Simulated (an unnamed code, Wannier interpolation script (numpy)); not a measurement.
# Strain and the Hall conductivities of FeCo

How sensitive is the Hall response of FeCo to the lattice?

Method: PBEsol, plane waves, spinors with spin–orbit coupling; Wannier interpolation on the unnamed code's states.

## 1. The structure

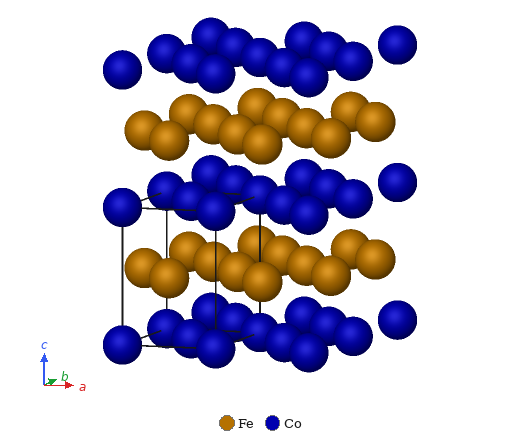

The cell as given, slightly off an axis (iron orange, cobalt blue). 2×2×2 cells are drawn. This picture shows the conventional cell, with its axes. Some periodic images of atoms are drawn too.

The cell is taken from the Materials Project. The cell comes from a database of computed structures and need not be a phase that has been made.

## 2. SCF on spinors, the unnamed code

Anomalous and spin Hall currents need spin–orbit coupling here, so the states are spinors from the start. The run fixes the density and the energy scale for the windows of the Wannier step. With the coupling on, the direction of the moments lowers the symmetry and decides which components may be finite. A path through the zone is solved too, as a test for the model.

Starting order: parallel moments, majority spin along (0.00, 0.00, 1.00).

Contents of input.yaml:

```yaml
crystal:
  lattice:
    - [1.41672541, -2.00724855, 0.0]
    - [1.41672541, 2.00724855, 0.0]
    - [0.0, 0.0, 3.99452023]
  atoms:
    - { symbol: Fe, position: [0.5, 0.5, 0.5], spin: 2.8, spin_axis: [0.0, 0.0, 1.0] }
    - { symbol: Co, position: [0.0, 0.0, 0.0], spin: 2.0, spin_axis: [0.0, 0.0, 1.0] }
kpoints:
  mp_grid: { grid: [9, 9, 5] }
  band_path:
    path:
      - [0.0, 0.0, 0.0]
      - [-0.5, 0.5, 0.0]
      - [-0.3745400597, 0.6254599403, 0.0]
      - [0.3745400597, 0.3745400597, 0.0]
      - [0.0, 0.0, 0.0]
      - [0.0, 0.0, 0.5]
    npoints: 15
scf:
  occupations: { method: fermi_dirac, width: 0.05 }
  n_extra_bands: 21
  max_iter: 120
hamiltonian:
  xc: pbesol
  pseudopotentials: { kind: nc_fr }
magnetization:
  noncollinear: true
  spin_orbit: true
basis:
  ecutwfc: 1040.0
output:
  write_bands: true
  eigenvalues: true
checkpoint:
  write: ck
```

Command:

```console
dft run input.yaml --threads 2 --pin off --max-ram 5120MiB --backend cpu --events-out ev --progress --plain --runs-dir out
```

Numbers of over 12 decimals in the logs are rounded to 6 here.

The log of the run:

```text
Warning: basis.ecutwfc = 1040 eV is below the records' recommended 1306.14654 eV, and the density's cutoff is lower with it unless basis.ecutrho_ratio is high enough to keep the records' density cutoff: compare with a run at a higher cutoff
scf.n_extra_bands = 21 over 33 filled bands (N_el = 33.0): the run solves 54 bands
Engine: dft, aarch64-unknown-linux-gnu
Pseudopotentials: kind: nc_fr
[...]
k-point 0: bands = [... 29 lower, 17.5077, 17.5952, 17.7917, 18.1681, 18.4944, 18.5953, 18.9406, 18.9656, ... 17 higher]
  k-point 1: bands = [... 29 lower, 17.2382, 17.4635, 17.6821, 17.7096, 17.8435, 17.9252, 18.8725, 18.9582, ... 17 higher]
  k-point 2: bands = [... 29 lower, 16.9742, 17.0124, 17.1849, 17.4736, 17.7469, 18.1866, 18.6172, 18.9457, ... 17 higher]
  k-point 74: bands = [... 29 lower, 17.6568, 18.1734, 18.2779, 18.7112, 19.2843, 19.5723, 20.8925, 20.9960, ... 17 higher]
[key lines of the parts left out:]
SCF converged after 15 iterations
Magnetization: |M| = 4.3116 μB,  M = (+0.0000, -0.0000, +4.3116) μB
Free energy (F): -7564.818517 eV
Fermi energy:    18.593464 eV
```

Wall time 1.7 min (2 threads of Arm Neoverse V1, shared host); peak memory 0.65 GiB; 3.5 min of CPU time.

This step gave:

- Fermi energy: 18.59 eV
- magnetization: 4.312 μB

The run ends ferromagnetic, in the typed pattern.

The cutoff lies under the one recommended for these potentials, to save time; total energies need not be converged at it.

## 3. The Wannier set

Hall sums need up to millions of k-points, far too many to solve directly. Wannier functions carry the Hamiltonian from a coarse mesh to any point. States in the frozen window are kept exactly on the mesh, and the wide outer window gives the s and p orbitals states to project on.

Trial orbitals: Fe 4s, Fe 4p, Fe 3d, Co 4s, Co 4p and Co 3d (36 spinor functions). The windows are counted from the Fermi energy of the run before: outer to 48.0 eV above it, frozen to 3.0 eV.

input.yaml, the sections that differ from step 2:

```yaml
kpoints:
  mp_grid: { grid: [9, 9, 5] }
checkpoint:
  read: ck
  post_process_only: true
output:
  wannier:
    kmesh: [6, 6, 4]
    projections:
      - { species: Fe, l: s, shell: 4 }
      - { species: Fe, l: p, shell: 4 }
      - { species: Fe, l: d, shell: 3 }
      - { species: Co, l: s, shell: 4 }
      - { species: Co, l: p, shell: 4 }
      - { species: Co, l: d, shell: 3 }
    seedname: w
    disentanglement:
      window: [9.36, 66.59]
      frozen_window: [9.36, 21.59]
      conv_tol: 1.0e-07
      mix: 1.0
    minimise: true
    conv_tol: 1.0e-05
    max_iter: 1500
    write_tb: true
    ahc: { kmesh: [18, 18, 12], sigma_tolerance_s_per_cm: 25.0 }
# crystal, scf, hamiltonian, magnetization, basis: as in step 2
```

The log of the run:

```text
[...]
Fe: the file doesn't list 4p, so it is added from the neutral free atom
Co: the file doesn't list 4p, so it is added from the neutral free atom
[...]
Crystal: 2 atoms, lattice volume = 22.719 Å³
Basis set: ecut = 1040 eV, 1741 PW (Γ)
Bands: 54, of which v1, the nominal top of the filled ones, is band 33 counted from 1 (32 counted from 0)
Symmetry: 4 space group operations + 4 with time reversal
[...]
WARN: <dir> 1208 periodic images of 1200 elements of H(R) lie 4.88e-4 to 1.95e-3 Å beyond their element's nearest image, near the 9.77e-4 Å window within which an element is shared among its images; whether they share it moves the interpolated H(k) by 3.4e-2 eV (Frobenius norm, root mean square over the Brillouin zone); at the model's own mesh points H(k) does not change
[key lines of the parts left out:]
Magnetization: |M| = 4.3116 μB,  M = (-0.0000, +0.0000, +4.3116) μB
Free energy (F): -7564.818517 eV
Fermi energy:    18.593464 eV
```

It took 6.9 min on 2 threads; peak memory 1.6 GiB; 14 min of CPU time.

Numbers from this step:

```
gauge-invariant spread                         : 20.13 Å²
total spread                                   : 24.98 Å²
line searches of the spread                    : 46
subspace iterations                            : 46
mean miss of frozen states between mesh points : 0.004449 eV
```

The run warns that some states missed the solver's threshold; the test on the path below shows whether that reached the model.

## 4. Interpolation on dense meshes

The Berry curvature peaks sharply where spin–orbit coupling splits states near the Fermi energy, so the sum is repeated on finer meshes, and a temperature smooths the occupation step.

A script picks the subspace from the projections, lowers the spread by a short descent, and takes spin and orbital operators from the orthonormalised projections. Pairs of states closer than 0.02 eV are damped in the spin and orbital sums (the key broadening serves the optics alone). Meshes are rounded to multiples of the Wannier mesh, and the results are averaged over the point group, which imposes its zeros and equalities. The tops of the windows are set anew from the energies on the Wannier mesh. Vectors are given as (σ_yz, σ_zx, σ_xy). The axis is that of the majority spin, which the programs print as a positive magnetization (up less down electrons); the magnetic moment of electrons points against their spin, so papers that count along it give the other sign.

Contents of berry.in:

```
seed = w
model = projections
fermi_energy = 18.59346
temperature = 300
threads = 2
electrons = 17
moments = -0.000 0.000 2.538  0.000 -0.000 1.758
meshes = 12 12 8  30 30 20  42 42 28
reduce_mesh = true
outer_window = 9.36 64.73
frozen_window = 9.36 21.59
subspace_iterations = 15
spread_steps = 150
start = atomic
broadening = 0.05
plane = -0.5 -0.0 -0.5  1 0 0  0 0 1
plane_points = 61
node_window = 0.2
node_mesh = 14
tight_binding_limit = true
bands_file = bands.tsv
path = 0 0 0  -0.5 0.5 0  -0.37454006 0.62545994 0  0.37454006 0.37454006 0  0 0 0  0 0 0.5
check_window = 1.5
```

Command:

```console
python berry.py berry.in
```

The log of the run:

```text
Wannier interpolation of Berry-phase quantities

 bands 88, functions 36, k-points 144 (6 6 4), neighbours 8
 states in the outer window: 54 to 70; frozen: 20 to 24
 subspace: Omega_I = 20.6753 A^2 after 15 iterations; least singular value of the projections 7.32e-02; spread descent 45 steps; share on the trial orbitals 0.9910
 total spread 33.5400 A^2
   n      centre (A)                     spread (A^2)
   1    1.4167    0.0000    1.9973     1.3544
   2    1.4167    0.0000    1.9973     1.3827
   3    1.4167    0.0000    1.9973     1.5676
   4    1.4167    0.0000    1.9973     1.6231
   5    1.4167    0.0000    1.9973     1.5685
   6    1.4167    0.0000    1.9973     1.6259
[...]
sums are averaged over 8 operations of the point group (4 with time reversal)
 Fermi level of the model for 17 electrons at 300 K: 18.5630 eV (-30 meV from the typed one)

 bands on the path within 1.5 eV of the Fermi level: miss against the run's own, r.m.s. 9.0 meV, largest 63 meV (1175 levels)
 model ready after 24 s

 anomalous Hall conductivity at the Fermi level (S/cm)
   mesh            T = 0: yz          zx          xy    |  T: yz          zx          xy       seconds   points summed
   12   12    8          0.0         0.0      -478.9  |         0.0         0.0      -894.8       2.0      1152
   30   30   20          0.0         0.0     -1276.1  |         0.0         0.0      -934.5       6.4      3888
   42   42   28          0.0         0.0      -751.0  |         0.0         0.0      -790.9      14.5      9216
 mesh 12 12 8: spin Hall z:xy x:yz y:zx    -160.3     288.9     244.8; orbital    2096.2     687.1    2385.2; Nernst   0.000   0.000   3.608
 mesh 30 30 20: spin Hall z:xy x:yz y:zx    -229.3     668.8     322.1; orbital    2021.5     896.0    2215.7; Nernst   0.000   0.000   2.255
 mesh 42 42 28: spin Hall z:xy x:yz y:zx    -154.3     839.5     611.5; orbital    1901.3     716.4    2282.2; Nernst   0.000   0.000   0.347
 without the off-diagonal position elements, mesh 30 30 20, at T:         0.0         0.0      -931.6
 largest part removed by the averaging on the shifted mesh 12 12 8 (noise of model and mesh): ahc 156, shc 86, ohc 631

 at the Fermi level, T = 300 K: states below 17.001, density of states 1.710 /eV a cell
 anomalous Nernst conductivity yz zx xy (A/(m K)):     0.000     0.000     0.347
 plasma energies xx yy zz (eV):    6.457    6.589    6.197
 spin moment of the model (muB):    0.000    0.000    4.395
 orbital moment about the atoms (muB):   0.0000   0.0000   0.1414
 spin Hall conductivity ((hbar/e) S/cm); rows current, columns field
   x         0.0        0.0        0.0
             0.0        0.0      839.5
             0.0     -316.6        0.0
   y         0.0        0.0     -399.3
             0.0        0.0        0.0
           611.5        0.0        0.0
   z         0.0     -154.3        0.0
           129.4        0.0        0.0
             0.0        0.0        0.0
 orbital (atom-centred) Hall conductivity ((hbar/e) S/cm); rows current, columns field
   x         0.0        0.0        0.0
             0.0        0.0      716.4
             0.0    -2309.3        0.0
   y         0.0        0.0    -2455.2
             0.0        0.0        0.0
          2282.2        0.0        0.0
   z         0.0     1901.3        0.0
         -1797.6        0.0        0.0
             0.0        0.0        0.0
[...]
curvature map on 61 x 61 points: largest |Omega| x y z (A^2)       30.3        3.7      136.3

 touching points of neighbouring bands within 0.2 eV: 24 found (16 s; the search isn't exhaustive)
    k (fractional)              lower band  E-EF (eV)  Chern number
   0.3118   0.3144   0.0000       16      -0.001 line or unresolved
  -0.3500   0.1657  -0.5000       19      -0.040 line or unresolved
   0.1657  -0.3500  -0.5000       19      -0.040 line or unresolved
   0.2572   0.2572  -0.2340       17      -0.021 line or unresolved
   0.2572   0.2572   0.2340       17      -0.021 line or unresolved
  -0.4167   0.2197  -0.5000       17       0.162 line or unresolved
   0.2197  -0.4167  -0.5000       17       0.162 line or unresolved
  -0.0035   0.0152   0.0000       18      -0.002 line or unresolved
   0.3644  -0.1937  -0.5000       17      -0.042 line or unresolved
  -0.1937   0.3644  -0.5000       17      -0.042 line or unresolved
   0.0905   0.2141   0.0000       18      -0.162 line or unresolved
   0.2141   0.0905   0.0000       18      -0.162 line or unresolved
   0.0037   0.0116   0.0000       18       0.016 line or unresolved
   0.1756  -0.3677   0.5000       18       0.008 line or unresolved
  -0.3677   0.1756   0.5000       18       0.008 line or unresolved
   0.2110  -0.3442  -0.5000       19      -0.051 line or unresolved
  -0.3442   0.2110  -0.5000       19      -0.051 line or unresolved
   0.2390  -0.2390   0.1944       18       0.165       +1
  -0.2390   0.2390   0.1944       18       0.165       +1
   0.2390  -0.2390  -0.1944       18       0.165       -1
  -0.2390   0.2390  -0.1944       18       0.165       -1
   0.2931  -0.4287   0.0000       16      -0.081 line or unresolved
  -0.4287   0.2931   0.0000       16      -0.081 line or unresolved
  -0.4771   0.4885   0.0000       15      -0.103 line or unresolved

 done after 74 s
```

Elapsed: 74 s, on 2 threads; peak memory 0.72 GiB.

Counting electrons on the dense mesh moves the Fermi energy by -30 meV from the typed one; the mesh and smearing of the self-consistent run and the miss of the model all enter. All sums of the script use the moved value.

The model follows the run's bands within 1.5 eV of the Fermi energy to 9.0 meV r.m.s. and 63 meV at worst, inside the 50 and 400 meV that were set as limits.

On the meshes from coarse to fine the Hall conductivity along the spin axis at 300 K reads -895, -934 and -791 S/cm. The last step changes it by about 18 %, so the sum is not converged.

On the meshes from coarse to fine the spin Hall component z:xy at 300 K reads -160, -229 and -154 (hbar/e) S/cm. The last step changes it by about 49 %, so the sum is not converged.

T = 300 K, mesh [42, 42, 28]. The anomalous Hall conductivity, xy by shift of the Fermi energy, zero at the neutral filling:

```
shift of the Fermi energy (eV)  anomalous Hall conductivity, xy (S/cm)
                          -1.4                                    -514
                          -1.2                                    -860
                          -1.0                                    -725
                          -0.8                                    -956
                          -0.6                                    -559
                          -0.4                                    -696
                          -0.2                                    -596
                           0.0                                    -791
                           0.2                                    -749
                           0.4                                    -327
                           0.6                                    -306
                           0.8                                    -363
                           1.0                                   -15.8
                           1.2                                     192
                           1.4                                    -186
```

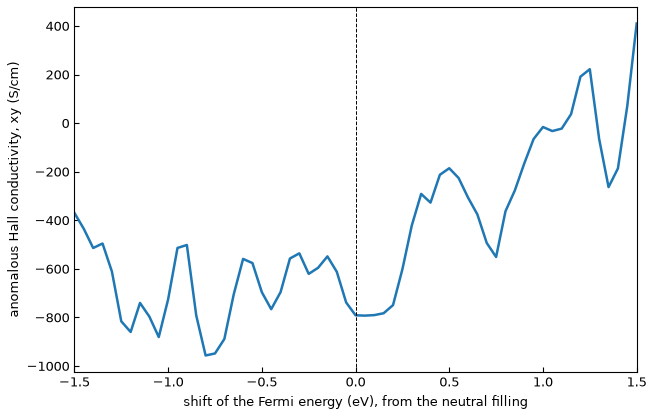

Anomalous Hall conductivity, xy, plotted against shift of the Fermi energy.

T = 300 K, mesh [42, 42, 28]. The spin Hall conductivity, z:xy by shift of the Fermi energy, zero at the neutral filling:

```
shift of the Fermi energy (eV)  spin Hall conductivity, z:xy ((hbar/e) S/cm)
                          -1.4                                           232
                          -1.2                                         -42.5
                          -1.0                                           160
                          -0.8                                           354
                          -0.6                                           104
                          -0.4                                          36.5
                          -0.2                                          -2.9
                           0.0                                          -154
                           0.2                                         -39.4
                           0.4                                          36.1
                           0.6                                         -4.90
                           0.8                                          -2.3
                           1.0                                          81.4
                           1.2                                           257
                           1.4                                          92.9
```

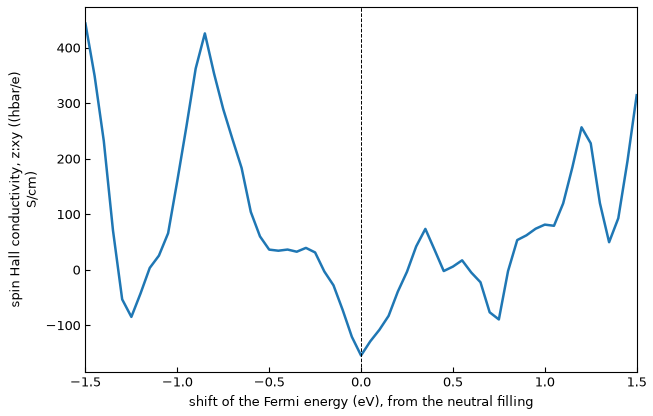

Spin Hall conductivity, z:xy against shift of the Fermi energy.

## 5. Self-consistent run, the unnamed code

The cell is changed (volume strain +0.030, counted from the unstrained cell), and the chain is run anew.

Starting order: parallel moments, majority spin along (0.00, 0.00, 1.00).

The cell differs from the one that the last finished run ended in (a 2.457 → 2.481 Å, b 2.457 → 2.481 Å, c 3.995 → 4.034 Å).

input.yaml, the sections that differ from step 3:

```yaml
crystal:
  lattice:
    - [1.43075331, -2.02712359, 0.0]
    - [1.43075331, 2.02712359, 0.0]
    - [0.0, 0.0, 4.03407251]
  atoms:
    - { symbol: Fe, position: [0.5, 0.5, 0.5], spin: 2.8, spin_axis: [0.0, 0.0, 1.0] }
    - { symbol: Co, position: [0.0, 0.0, 0.0], spin: 2.0, spin_axis: [0.0, 0.0, 1.0] }
kpoints:
  mp_grid: { grid: [9, 9, 5] }
  band_path:
    path:
      - [0.0, 0.0, 0.0]
      - [-0.5, 0.5, 0.0]
      - [-0.3745400604, 0.6254599396, 0.0]
      - [0.3745400604, 0.3745400604, 0.0]
      - [0.0, 0.0, 0.0]
      - [0.0, 0.0, 0.5]
    npoints: 15
output:
  write_bands: true
  eigenvalues: true
checkpoint:
  write: ck
# scf, hamiltonian, magnetization, basis: as in step 3
```

Command:

```console
dft run input.yaml --threads 2 --pin off --max-ram 5120MiB --backend cpu --events-out ev --progress --plain --runs-dir out
```

The log of the run:

```text
[...]
Crystal: 2 atoms, lattice volume = 23.400 Å³
Basis set: ecut = 1040 eV, 1817 PW (Γ)
Bands: 54, of which v1, the nominal top of the filled ones, is band 33 counted from 1 (32 counted from 0)
Symmetry: 4 space group operations + 4 with time reversal
[...]
k-points: 75 of 405 (time reversal used)
[...]
k-point 0: bands = [... 29 lower, 16.9132, 17.0026, 17.2055, 17.4413, 17.8528, 17.9428, 18.3006, 18.3234, ... 17 higher]
  k-point 1: bands = [... 29 lower, 16.5906, 16.8615, 17.1044, 17.1101, 17.1545, 17.2940, 18.2363, 18.3176, ... 17 higher]
  k-point 2: bands = [... 29 lower, 16.2832, 16.4138, 16.5132, 16.9114, 17.1671, 17.5655, 17.9882, 18.3060, ... 17 higher]
  k-point 74: bands = [... 29 lower, 16.9665, 17.4381, 17.6572, 18.0899, 18.6488, 18.8953, 20.1963, 20.2390, ... 17 higher]
[key lines of the parts left out:]
SCF converged after 16 iterations
Magnetization: |M| = 4.3646 μB,  M = (-0.0000, +0.0000, +4.3646) μB
Free energy (F): -7564.773747 eV
Fermi energy:    17.951047 eV
```

Elapsed: 1.7 min, on 2 threads; peak memory 0.67 GiB.

Numbers from this step:

```
Fermi energy  : 17.95 eV
magnetization : 4.365 μB
```

The run ends ferromagnetic, in the typed pattern.

## 6. Wannier functions

The Wannier step is made anew for this run.

Trial orbitals: Fe 4s, Fe 4p, Fe 3d, Co 4s, Co 4p and Co 3d (36 spinor functions). The windows are counted from the Fermi energy of the run before: outer to 48.0 eV above it, frozen to 3.0 eV.

input.yaml, the sections that differ from step 5:

```yaml
kpoints:
  mp_grid: { grid: [9, 9, 5] }
checkpoint:
  read: ck
  post_process_only: true
output:
  wannier:
    kmesh: [6, 6, 4]
    projections:
      - { species: Fe, l: s, shell: 4 }
      - { species: Fe, l: p, shell: 4 }
      - { species: Fe, l: d, shell: 3 }
      - { species: Co, l: s, shell: 4 }
      - { species: Co, l: p, shell: 4 }
      - { species: Co, l: d, shell: 3 }
    seedname: w
    disentanglement:
      window: [8.88, 65.95]
      frozen_window: [8.88, 20.95]
      conv_tol: 1.0e-07
      mix: 1.0
    minimise: true
    conv_tol: 1.0e-05
    max_iter: 1500
    write_tb: true
    ahc: { kmesh: [18, 18, 12], sigma_tolerance_s_per_cm: 25.0 }
# crystal, scf, hamiltonian, magnetization, basis: as in step 5
```

The log of the run:

```text
[...]
Fe: the file doesn't list 4p, so it is added from the neutral free atom
Co: the file doesn't list 4p, so it is added from the neutral free atom
[...]
Crystal: 2 atoms, lattice volume = 23.400 Å³
Basis set: ecut = 1040 eV, 1817 PW (Γ)
Bands: 54, of which v1, the nominal top of the filled ones, is band 33 counted from 1 (32 counted from 0)
Symmetry: 4 space group operations + 4 with time reversal
[...]
k-point 0: bands = [... 29 lower, 16.9132, 17.0026, 17.2055, 17.4413, 17.8528, 17.9428, 18.3006, 18.3234, ... 17 higher]
  k-point 1: bands = [... 29 lower, 16.5906, 16.8615, 17.1044, 17.1101, 17.1545, 17.2940, 18.2363, 18.3176, ... 17 higher]
  k-point 2: bands = [... 29 lower, 16.2832, 16.4138, 16.5132, 16.9114, 17.1671, 17.5655, 17.9882, 18.3060, ... 17 higher]
  k-point 74: bands = [... 29 lower, 16.9665, 17.4381, 17.6572, 18.0899, 18.6488, 18.8953, 20.1963, 20.2390, ... 17 higher]
[...]
[key lines of the parts left out:]
Magnetization: |M| = 4.3646 μB,  M = (+0.0000, +0.0000, +4.3646) μB
Free energy (F): -7564.773747 eV
Fermi energy:    17.951047 eV
```

Elapsed: 6.8 min, on 2 threads; peak memory 1.7 GiB; 13 min of CPU time.

Read from the output:

- gauge-invariant spread: 20.12 Å²
- total spread: 24.94 Å²
- line searches of the spread: 40
- subspace iterations: 50
- mean miss of frozen states between mesh points: 0.004891 eV

The run warns that some states missed the solver's threshold; the test on the path below shows whether that reached the model.

[end of part 1 of 2]

[Logs and program files are shortened in this print: banners, set-up blocks, solver, clock and traceback lines can be left out without a mark of their own.]

[Logs are printed without paths, hosts, clocks, repeated set-up lines and the standing remarks that a program may print on its own settings, such as how far it seeks lower states.]

[Hosts, paths, dates, database ids (printed as entryN), source tags and the programs' standing remarks are cut or masked in the printed files.]

[Where a cell is said to come from a database of computed structures, the database is the Materials Project.]

[Lattice constants of own cells that a recipe calls measured were typed without a cited source.]
